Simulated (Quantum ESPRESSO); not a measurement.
**NaTbS2: a ladder in cutoff, mesh and threshold together**

Aim: see how far moments and order energies of NaTbS2 move with cutoff, mesh and threshold together, and what each rung costs.

Calculated with Quantum ESPRESSO 7.5; PBE; plane waves with SSSP 1.3 efficiency PBE potentials, no spin-orbit coupling (settings of the first rung).

## Step 1: Set-up

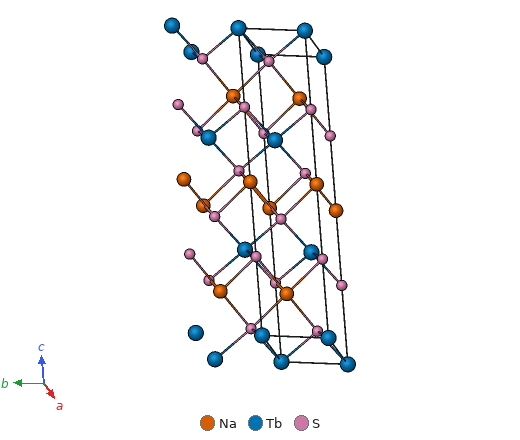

The cell as given, from a free direction (sodium orange, terbium blue, sulfur pink). 1×2×1 cells are drawn. This picture shows the conventional cell, with its axes. Bonds to atoms that aren't drawn are left out. Some periodic images of atoms are drawn too.

The cell comes from Materials Project 2023-11-01, a database of computed structures, and need not be the stable phase.

## Step 2: Rung 1, start ferro +

ASE passes magmoms on as starting_magnetization. pw.x reads values of 1 or more as Bohr magnetons; where all are smaller, it reads them as fractions of the valence charge.

The input, pw.py:

```python
from ase import Atoms
from ase.calculators.espresso import Espresso, EspressoProfile

atoms = Atoms(['Na', 'Tb', 'S', 'S'],
    cell=[[1.99464817, 1.15161066, 6.59358693],
         [-1.99464817, 1.15161066, 6.59358693],
         [0.0, -2.30322132, 6.59358693]],
    scaled_positions=[[0.5, 0.5, 0.5],
         [0.0, 0.0, 0.0],
         [0.7432487, 0.7432487, 0.7432487],
         [0.2567513, 0.2567513, 0.2567513]],
    pbc=True,
    magmoms=[0.0, 6.0, 0.0, 0.0])
input_data = {
    'control': {'calculation': 'scf', 'prefix': 'pwscf', 'outdir': './tmp', 'disk_io': 'nowf', 'tprnfor': True, 'tstress': True},
    'system': {'ecutwfc': 28.0, 'ecutrho': 220.0, 'nbnd': 31, 'occupations': 'smearing', 'smearing': 'fd', 'degauss': 0.03674932, 'nspin': 2},
    'electrons': {'conv_thr': 4e-06, 'electron_maxstep': 150, 'mixing_beta': 0.3, 'mixing_ndim': 4},
}
atoms.calc = Espresso(
    profile=EspressoProfile(command='mpirun -n 4 pw.x -nk 4', pseudo_dir='pseudo'),
    pseudopotentials={'Tb': 'Tb.paw.z_19.atompaw.wentzcovitch.v1.2.upf', 'S': 's_pbe_v1.4.uspp.F.UPF', 'Na': 'na_pbe_v1.5.uspp.F.UPF'},
    input_data=input_data,
    kpts=(4, 4, 4),
    koffset=(0, 0, 0))
atoms.get_potential_energy()
energy = atoms.calc.results['free_energy']
print(f'free energy: {energy:.6f} eV')
print('site moments (muB):', atoms.get_magnetic_moments().round(3))
```

The input, espresso.pwi:

```
&CONTROL
   calculation      = 'scf'
   tstress          = .true.
   tprnfor          = .true.
   outdir           = './tmp'
   prefix           = 'pwscf'
   disk_io          = 'nowf'
   pseudo_dir       = 'pseudo'
/
&SYSTEM
   nbnd             = 31
   ecutwfc          = 28.0
   ecutrho          = 220.0
   occupations      = 'smearing'
   degauss          = 0.03674932
   smearing         = 'fd'
   nspin            = 2
   starting_magnetization(1) = 0.0
   starting_magnetization(2) = 6.0
   starting_magnetization(3) = 0.0
   ntyp             = 3
   nat              = 4
   ibrav            = 0
/
&ELECTRONS
   electron_maxstep = 150
   conv_thr         = 4e-06
   mixing_beta      = 0.3
   mixing_ndim      = 4
/
&IONS
/
&CELL
/
&FCP
/
&RISM
/
ATOMIC_SPECIES
Na  22.98976928 na_pbe_v1.5.uspp.F.UPF
Tb  158.92535 Tb.paw.z_19.atompaw.wentzcovitch.v1.2.upf
S  32.06 s_pbe_v1.4.uspp.F.UPF

K_POINTS automatic
4 4 4  0 0 0

CELL_PARAMETERS angstrom
1.99464817000000 1.15161066000000 6.59358693000000
-1.99464817000000 1.15161066000000 6.59358693000000
0.00000000000000 -2.30322132000000 6.59358693000000

ATOMIC_POSITIONS angstrom
Na  0.0000000000 0.0000000000 9.8903803950  
Tb  0.0000000000 0.0000000000 0.0000000000  
S  0.0000000000 0.0000000000 14.7020247422  
S  -0.0000000000 -0.0000000000 5.0787360478
```

Started as:

```bash
$ OMP_NUM_THREADS=1 python3 pw.py > pw.log
```

The program printed:

```text
free energy: -11876.866329 eV
site moments (muB): [-1.000e-03  5.783e+00 -6.000e-03 -6.000e-03]

--- espresso.pwo ---
Program PWSCF v.7.5 starts

Warning: card &CELL ignored
Warning: card &FCP ignored
Warning: card &RISM ignored

     file Tb.paw.z_19.atompaw.wentzcovitch.v1.2.upf: wavefunction(s)  6S 0P 5D 0D 4F 0F renormalized
     Message from routine setup:
     using ibrav=0 with symmetry is DISCOURAGED, use correct ibrav instead

     K-points division:     npool     =       4
     Subspace diagonalization in iterative solution of the eigenvalue problem:

     bravais-lattice index     =            0
     lattice parameter (alat)  =      13.1984  a.u.
     unit-cell volume          =     613.2557 (a.u.)^3
     number of atoms/cell      =            4
     number of atomic types    =            3
     number of electrons       =        40.00
     number of Kohn-Sham states=           31
     kinetic-energy cutoff     =      28.0000  Ry
     charge density cutoff     =     220.0000  Ry
     scf convergence threshold =      4.0E-06
     mixing beta               =       0.3000
     number of iterations used =            4  plain     mixing
     Exchange-correlation=  SLA  PW   PBX  PBC
                           (   1   4   3   4   0   0   0)

     celldm(1)=  13.198383  celldm(2)=   0.000000  celldm(3)=   0.000000
     celldm(4)=   0.000000  celldm(5)=   0.000000  celldm(6)=   0.000000

     crystal axes: (cart. coord. in units of alat)
               a(1) = (   0.285591   0.164886   0.944061 )
               a(2) = (  -0.285591   0.164886   0.944061 )
               a(3) = (   0.000000  -0.329772   0.944061 )

     reciprocal axes: (cart. coord. in units 2 pi/alat)
               b(1) = (  1.750756  1.010799  0.353085 )
               b(2) = ( -1.750756  1.010799  0.353085 )
               b(3) = (  0.000000 -2.021599  0.353085 )

     PseudoPot. # 1 for Na read from file:
     na_pbe_v1.5.uspp.F.UPF
     Pseudo is Ultrasoft, Zval =  9.0

     PseudoPot. # 2 for Tb read from file:
     Tb.paw.z_19.atompaw.wentzcovitch.v1.2.upf
     Pseudo is Projector augmented-wave + core cor, Zval = 19.0

     PseudoPot. # 3 for S  read from file:
     s_pbe_v1.4.uspp.F.UPF
     Pseudo is Ultrasoft + core correction, Zval =  6.0

     atomic species   valence    mass     pseudopotential
     Na                9.00    22.98977     Na( 1.00)
     Tb               19.00   158.92535     Tb( 1.00)
     S                 6.00    32.06000     S ( 1.00)

     Starting magnetic structure
     atomic species   magnetization
     Na              0.000
     Tb              0.316
     S               0.000

     12 Sym. Ops., with inversion, found

   Cartesian axes

     site n.     atom                  positions (alat units)
         1        Na     tau(   1) = (   0.0000000   0.0000000   1.4160909  )
         2        Tb     tau(   2) = (   0.0000000   0.0000000   0.0000000  )
         3        S      tau(   3) = (   0.0000000   0.0000000   2.1050154  )
         4        S      tau(   4) = (  -0.0000000  -0.0000000   0.7271664  )

     number of k points=    13  Fermi-Dirac smearing, width (Ry)=  0.0367
                       cart. coord. in units 2pi/alat
        k(    1) = (   0.0000000   0.0000000   0.0000000), wk =   0.0156250
        k(    2) = (   0.0000000  -0.5053997   0.0882712), wk =   0.0937500
        k(    3) = (   0.0000000   1.0107993  -0.1765423), wk =   0.0468750
        k(    4) = (  -0.4376889  -0.2526998   0.1765423), wk =   0.0937500
        k(    5) = (  -0.4376889   1.2634991  -0.0882712), wk =   0.1875000
        [... 8 further k-points ...]

     Dense  grid:    33749 G-vectors     FFT dimensions: (  64,  64,  64)

     Smooth grid:    12329 G-vectors     FFT dimensions: (  45,  45,  45)

     Generating pointlists ...
     new r_m :   0.1720 (alat units)  2.2700 (a.u.) for type    1
     new r_m :   0.1628 (alat units)  2.1489 (a.u.) for type    2
     new r_m :   0.1628 (alat units)  2.1489 (a.u.) for type    3

     Initial potential from superposition of free atoms

     starting charge      39.9892, renormalised to      40.0000
     Starting wfcs are   45 randomized atomic wfcs
     Checking if some PAW data can be deallocated...

     Self-consistent Calculation

     iteration #  1     ecut=    28.00 Ry     beta= 0.30
     Davidson diagonalization with overlap
     ethr =  1.00E-02,  avg # of iterations =  7.3

     Threshold (ethr) on eigenvalues was too large:
     Diagonalizing with lowered threshold

     Davidson diagonalization with overlap
     ethr =  9.89E-04,  avg # of iterations =  1.4

     total energy              =    -872.71859143 Ry
     estimated scf accuracy    <       0.38848081 Ry

     total magnetization       =     5.16 Bohr mag/cell
     absolute magnetization    =     5.29 Bohr mag/cell

     iteration #  2     ecut=    28.00 Ry     beta= 0.30
     Davidson diagonalization with overlap
     ethr =  9.71E-04,  avg # of iterations =  2.5

     total energy              =    -872.78075220 Ry
     estimated scf accuracy    <       1.13033666 Ry

     total magnetization       =     6.47 Bohr mag/cell
     absolute magnetization    =     6.60 Bohr mag/cell

     [... further iterations left out ...]

     iteration # 11     ecut=    28.00 Ry     beta= 0.30
     Davidson diagonalization with overlap
     ethr =  2.05E-08,  avg # of iterations =  1.2

     total energy              =    -872.93364847 Ry
     estimated scf accuracy    <       0.00003610 Ry

     total magnetization       =     5.84 Bohr mag/cell
     absolute magnetization    =     5.88 Bohr mag/cell

     iteration # 12     ecut=    28.00 Ry     beta= 0.30
     Davidson diagonalization with overlap
     ethr =  2.05E-08,  avg # of iterations =  2.0

     Magnetic moment per site  (integrated on atomic sphere of radius R)
     atom   1 (R=0.172)  charge=  8.1909  magn= -0.0007
     atom   2 (R=0.163)  charge= 16.1606  magn=  5.7829
     atom   3 (R=0.163)  charge=  5.0448  magn= -0.0059
     atom   4 (R=0.163)  charge=  5.0448  magn= -0.0059

     End of self-consistent calculation

     [... lines left out ...]
     the Fermi energy is     7.6264 ev

!    total energy              =    -872.93365067 Ry
     estimated scf accuracy    <       0.00000096 Ry
     smearing contrib. (-TS)   =      -0.14755072 Ry
     internal energy E=F+TS    =    -872.78609995 Ry

     The total energy is F=E-TS. E is the sum of the following terms:
     one-electron contribution =    -243.78936242 Ry
     hartree contribution      =     139.66491383 Ry
     xc contribution           =     -57.25071164 Ry
     ewald contribution        =    -237.70489030 Ry
     one-center paw contrib.   =    -473.70604942 Ry

     total magnetization       =     5.85 Bohr mag/cell
     absolute magnetization    =     5.89 Bohr mag/cell

     convergence has been achieved in  12 iterations

     Forces acting on atoms (cartesian axes, Ry/au):

     atom    1 type  1   force =     0.00000000   -0.00000000   -0.00000000
     atom    2 type  2   force =     0.00000000    0.00000000    0.00000000
     atom    3 type  3   force =     0.00000000   -0.00000000    0.00449565
     atom    4 type  3   force =     0.00000000    0.00000000   -0.00449565

     Total force =     0.006358     Total SCF correction =     0.000845
     SCF correction compared to forces is large: reduce conv_thr to get better values

     Computing stress (Cartesian axis) and pressure

          total   stress  (Ry/bohr**3)                   (kbar)     P=      -11.04
  -0.00007341   0.00000000  -0.00000000          -10.80        0.00       -0.00
  -0.00000000  -0.00007341   0.00000000           -0.00      -10.80        0.00
   0.00000000  -0.00000000  -0.00007829            0.00       -0.00      -11.52

=------------------------------------------------------------------------------=
   JOB DONE.
=------------------------------------------------------------------------------=
```

Wall time 41 s (4 MPI ranks of Arm Neoverse V1, shared host); peak memory 0.74 GiB.

Spin moment in the atom's sphere by atom:

```tsv
atom	spin moment in the atom's sphere (μB)
Na1	0.00
Tb2	5.78
S3	-0.01
S4	-0.01
```

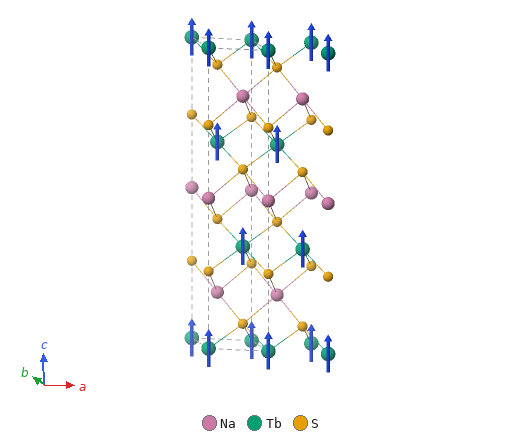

Spin moment in the atom's sphere as arrows, the longest 5.78 μB. Up and down stand for the sign. Arrows give size and sign along the axis of quantisation, drawn up and down the page. Bonds to atoms that aren't drawn are left out. 2×1×1 conventional cells are drawn. Some periodic images of atoms are drawn too.

This step gave:

- magnetization: 5.846 μB
- final state: ferromagnetic

## Step 3: Rung 2, start ferro +

pw.py: that of step 2 with these lines changed.

```diff
@@ -15,4 +15,4 @@
     'control': {'calculation': 'scf', 'prefix': 'pwscf', 'outdir': './tmp', 'disk_io': 'nowf', 'tprnfor': True, 'tstress': True},
-    'system': {'ecutwfc': 28.0, 'ecutrho': 220.0, 'nbnd': 31, 'occupations': 'smearing', 'smearing': 'fd', 'degauss': 0.03674932, 'nspin': 2},
-    'electrons': {'conv_thr': 4e-06, 'electron_maxstep': 150, 'mixing_beta': 0.3, 'mixing_ndim': 4},
+    'system': {'ecutwfc': 38.0, 'ecutrho': 300.0, 'nbnd': 31, 'occupations': 'smearing', 'smearing': 'fd', 'degauss': 0.03674932, 'nspin': 2},
+    'electrons': {'conv_thr': 4e-07, 'electron_maxstep': 150, 'mixing_beta': 0.3, 'mixing_ndim': 4},
 }
```

Started as:

```bash
$ OMP_NUM_THREADS=1 python3 pw.py > pw.log
```

The program printed:

```text
     [... lines left out ...]
free energy: -11877.204279 eV
site moments (muB): [-1.000e-03  5.779e+00 -6.000e-03 -6.000e-03]
--- espresso.pwo ---
Program PWSCF v.7.5 starts
     [... lines left out ...]
     number of atoms/cell      =            4
     [... lines left out ...]
     number of electrons       =        40.00
     number of Kohn-Sham states=           31
     kinetic-energy cutoff     =      38.0000  Ry
     charge density cutoff     =     300.0000  Ry
     scf convergence threshold =      4.0E-07
     [... lines left out ...]
     12 Sym. Ops., with inversion, found
     [... lines left out ...]
     number of k points=    13  Fermi-Dirac smearing, width (Ry)=  0.0367
     [... lines left out ...]
     iteration # 13     ecut=    38.00 Ry     beta= 0.30
     [... lines left out ...]
     Magnetic moment per site  (integrated on atomic sphere of radius R)
     atom   1 (R=0.172)  charge=  8.1900  magn= -0.0007
     atom   2 (R=0.163)  charge= 16.1611  magn=  5.7788
     atom   3 (R=0.163)  charge=  5.0453  magn= -0.0057
     atom   4 (R=0.163)  charge=  5.0453  magn= -0.0057
     [... lines left out ...]
     the Fermi energy is     7.6153 ev
!    total energy              =    -872.95848956 Ry
     estimated scf accuracy    <       0.00000001 Ry
     smearing contrib. (-TS)   =      -0.14799771 Ry
     [... lines left out ...]
     total magnetization       =     5.84 Bohr mag/cell
     absolute magnetization    =     5.88 Bohr mag/cell
     convergence has been achieved in  13 iterations
     [... lines left out ...]
     Total force =     0.006611     Total SCF correction =     0.000001
     [... lines left out ...]
          total   stress  (Ry/bohr**3)                   (kbar)     P=       17.56
     [... lines left out ...]
```

It took 68 s on 4 MPI ranks; peak memory 1.1 GiB.

Spin moment in the atom's sphere by atom:

```tsv
atom	spin moment in the atom's sphere (μB)
Na1	0.00
Tb2	5.78
S3	-0.01
S4	-0.01
```

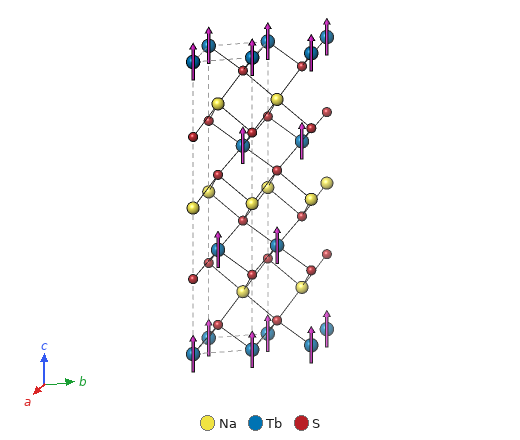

Spin moment in the atom's sphere as arrows, the longest 5.78 μB. Up and down stand for the sign. Arrows give size and sign along the axis of quantisation, drawn up and down the page. Bonds to atoms that aren't drawn are left out. 1×2×1 conventional cells are drawn. Some periodic images of atoms are drawn too.

Numbers from this step:

```
magnetization : 5.842 μB
final state   : ferromagnetic
```

(Part 1 of 2 ends here.)

[Logs and program files are shortened in this print: banners, set-up blocks, solver, clock and traceback lines can be left out without a mark of their own.]

[Logs are printed without paths, hosts, clocks, repeated set-up lines and the standing remarks that a program may print on its own settings, such as how far it seeks lower states.]

[Hosts, paths, dates, database ids (printed as entryN), source tags and the programs' standing remarks are cut or masked in the printed files.]

[Where a cell is said to come from a database of computed structures, the database is the Materials Project.]
